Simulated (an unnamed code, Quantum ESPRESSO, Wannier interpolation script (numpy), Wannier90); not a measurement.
# Do two codes agree on the Hall response of HfPd?, part 2 of 2

The same cell of HfPd goes through two programs. Which numbers are robust?

unnamed code, and Quantum ESPRESSO with Wannier90; PBE, plane waves, spinors with spin–orbit coupling; Wannier interpolation.

So far. Step 4 (Berry-phase sums): On the meshes from coarse to fine the spin Hall component z:xy at 300 K reads 342, 339 and 341 (hbar/e) S/cm. The last step changes it by under 1 %, so at the Fermi energy the sum has settled for this model. Step 5 (SCF on spinors, Quantum ESPRESSO): The run, held to time reversal, converged; its Fermi energy lies at 17.90 eV on this program's zero.

In doubt: a PseudoDojo file used here is known to give poor structures and forces (step 9), which bears on pressures, cells, forces and phonons.

### 9. Sums over the zone

Level of this step: Wannier interpolation of PBE plane-wave DFT on spinors with spin-orbit coupling, PseudoDojo norm-conserving fully relativistic potentials; rigid bands, intrinsic parts (Wannier interpolation script (numpy)).

The same sums are made on Wannier90's model.

A script takes Wannier90's subspace and gauge as they are, with no iterations of its own, and reads the exact spin matrices. Pairs of states closer than 0.02 eV are damped in the spin and orbital sums (the key broadening serves the optics alone). Meshes are rounded to multiples of the Wannier mesh, and the results are averaged over the point group, which imposes its zeros and equalities. The key l_leaves_out drops the listed p shells from the orbital operator. 

File berry.in:

```
seed = w
model = wannier90
reduce_mesh = true
fermi_energy = 17.89669
temperature = 300
threads = 4
electrons = 14
meshes = 28 28 28  64 64 64  96 96 96
outer_window = 9.65 56.3
frozen_window = 9.65 20.9
l_leaves_out = 2 5  # p shells of the metals
broadening = 0.1
```

The run is started by

```console
> python berry.py berry.in
```

What it wrote:

```text
Wannier interpolation of Berry-phase quantities

 bands 74, functions 36, k-points 64 (4 4 4), neighbours 6
 states in the outer window: 66 to 72; frozen: 16 to 22
 subspace: Omega_I = 32.0521 A^2 [...]; least singular value of the projections 5.69e-02; [...]; share on the trial orbitals 0.9732
 total spread 55.0102 A^2
   n      centre (A)                     spread (A^2)
   1    0.0000    0.0000    0.0000     2.3393
   2    0.0000    0.0000    0.0000     2.3393
   3    0.0000    0.0000    0.0000     2.4744
   4    0.0000    0.0000    0.0000     2.4744
   5    0.0000    0.0000    0.0000     2.4745
   6    0.0000    0.0000    0.0000     2.4745
[...]
sums are averaged over 96 operations of the point group (48 with time reversal)
 Fermi level of the model for 14 electrons at 300 K: 17.9153 eV (+19 meV from the typed one)
 model ready after 5 s

 anomalous Hall conductivity at the Fermi level (S/cm)
   mesh            T = 0: yz          zx          xy    |  T: yz          zx          xy       seconds   points summed
   28   28   28          0.0         0.0         0.0  |         0.0         0.0         0.0      12.1     21952
   64   64   64          0.0         0.0         0.0  |         0.0         0.0         0.0       5.9     10560
   96   96   96          0.0         0.0         0.0  |         0.0         0.0         0.0      16.2     29120
 mesh 28 28 28: spin Hall z:xy x:yz y:zx     326.8     326.8     326.8; orbital    3213.6    3213.6    3213.6; Nernst   0.000   0.000   0.000
 mesh 64 64 64: spin Hall z:xy x:yz y:zx     328.3     328.3     328.3; orbital    3213.6    3213.6    3213.6; Nernst   0.000   0.000   0.000
 mesh 96 96 96: spin Hall z:xy x:yz y:zx     328.9     328.9     328.9; orbital    3212.8    3212.8    3212.8; Nernst   0.000   0.000   0.000
 largest part removed by the averaging on the shifted mesh 28 28 28 (noise of model and mesh): ahc 0, shc 8, ohc 28

 at the Fermi level, T = 300 K: states below 14.000, density of states 1.767 /eV a cell
[...]
plasma energies xx yy zz (eV):    6.142    6.142    6.142
[...]
spin Hall conductivity ((hbar/e) S/cm); rows current, columns field
   x         0.0        0.0        0.0
             0.0        0.0      328.9
             0.0     -328.9        0.0
   y         0.0        0.0     -328.9
             0.0        0.0        0.0
           328.9        0.0        0.0
   z         0.0      328.9        0.0
          -328.9        0.0        0.0
             0.0        0.0        0.0
 orbital (atom-centred) Hall conductivity ((hbar/e) S/cm); rows current, columns field
   x         0.0        0.0        0.0
             0.0        0.0     3212.8
             0.0    -3212.8        0.0
   y         0.0        0.0    -3212.8
             0.0        0.0        0.0
          3212.8        0.0        0.0
   z         0.0     3212.8        0.0
         -3212.8        0.0        0.0
             0.0        0.0        0.0
[...]
done after 39 s
```

The job ended after 40 s (4 threads of AMD EPYC 7B13 (Zen 3), shared host; peak memory 0.36 GiB).

The model follows the run's bands within 1.5 eV of the Fermi energy to 23 meV r.m.s. and 94 meV at worst, inside the 50 and 400 meV that were set as limits.

On the meshes from coarse to fine the spin Hall component z:xy at 300 K reads 327, 328 and 329 (hbar/e) S/cm. The last step changes it by under 1 %, so at the Fermi energy the sum has settled for this model.

### 10. The two chains compared

Potentials: PAW in the unnamed code, norm-conserving in Quantum ESPRESSO. Cutoffs 420 and 952.4 eV, self-consistent meshes 6×6×6 and 6×6×6, smearing 0.05 and 0.05 eV.

| quantity | unnamed code | Quantum ESPRESSO |
| --- | --- | --- |
| spin Hall conductivity ((hbar/e) S/cm) | 341 | 329 |
| miss along the path near the Fermi energy, r.m.s. (eV) | 0.02948 | 0.0232 |

The runs together, line z:xy. Table of spin Hall conductivity, z:xy by shift of the Fermi energy, zero at the neutral filling; values in (hbar/e) S/cm:

| shift of the Fermi energy (eV) | unnamed code | Quantum ESPRESSO |
| --- | --- | --- |
| -1.50 | 973 | 956 |
| -1.25 | 487 | 486 |
| -1.00 | 280 | 280 |
| -0.75 | 287 | 293 |
| -0.50 | 379 | 384 |
| -0.25 | 406 | 409 |
| 0.00 | 341 | 329 |
| 0.25 | 170 | 155 |
| 0.50 | -122 | -119 |
| 0.75 | -572 | -550 |
| 1.00 | -518 | -500 |
| 1.25 | -521 | -516 |
| 1.50 | -805 | -788 |

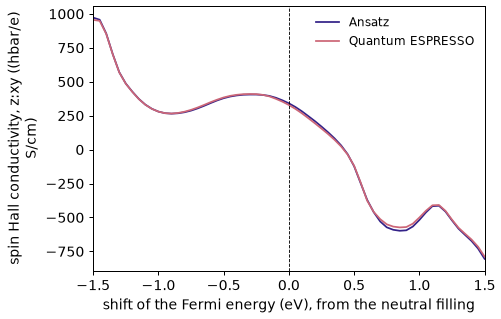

Spin Hall conductivity, z:xy against shift of the Fermi energy.

### 11. Size in conductance quanta

The volume an atom is 18.06 Å³, and its cube root, d = 2.62 Å, serves as a length scale. One conductance quantum over that length gives (e²/h)/d = 3.874×10⁻⁵ S / 2.62×10⁻⁸ cm = 1479 S/cm. The computed 329 (ħ/e) × S/cm is 0.22 of that. For a sample with a resistivity of 50 μΩ cm (σ = 2×10⁴ S/cm, a value assumed for the example) the spin Hall angle, θ = (2e/ħ) σ_s/σ, would be 2 × 329/20000 = 3.3 %; authors who leave out the factor 2 quote half of that.

### 12. Results

```json
{"spin Hall conductivity, the unnamed code": "341 (hbar/e) S/cm", "spin Hall conductivity, Quantum ESPRESSO": "329 (hbar/e) S/cm"}
```

In words: The spin Hall conductivities, 341 and 329, differ by 3.5 % of the larger. Along the transition series the intrinsic spin Hall conductivity tends to be negative up to about seven s and d electrons an atom and positive beyond, following the sign of L·S. This crystal has 7, near the change of sign. Over the scan the two curves (z:xy) lie furthest apart at a shift of 0.85 eV (-598 against -573), which is 2.5 % of the larger curve's peak. Both models are summed by one script on like meshes, so this tests the states and the Wannier functions, not the sum. The spin operators differ too: projected for the unnamed code, exact for Quantum ESPRESSO. postw90, at 0 K, on coarse meshes and at the typed Fermi energy, gives a spin Hall component z:xy of 402 on 20×20×20; sums at 0 K on such meshes scatter, so these are rough checks. The orbital Hall values in the logs, 2880 and 3213, use the same shells but different trial orbitals. Only the intrinsic part is computed; wherever there are carriers, scattering adds side-jump and skew parts of either sign. The cell comes from a database of computed structures and need not be a phase that has been made.

[Logs and program files are shortened in this print: banners, set-up blocks, solver, clock and traceback lines can be left out without a mark of their own.]

[Logs are printed without paths, hosts, clocks, repeated set-up lines and the standing remarks that a program may print on its own settings, such as how far it seeks lower states.]

[Hosts, paths, dates, database ids (printed as entryN), source tags and the programs' standing remarks are cut or masked in the printed files.]

[Where a cell is said to come from a database of computed structures, the database is the Materials Project.]

[Lattice constants of own cells that a recipe calls measured were typed without a cited source.]

[This study's Quantum ESPRESSO runs used version 7.5.]
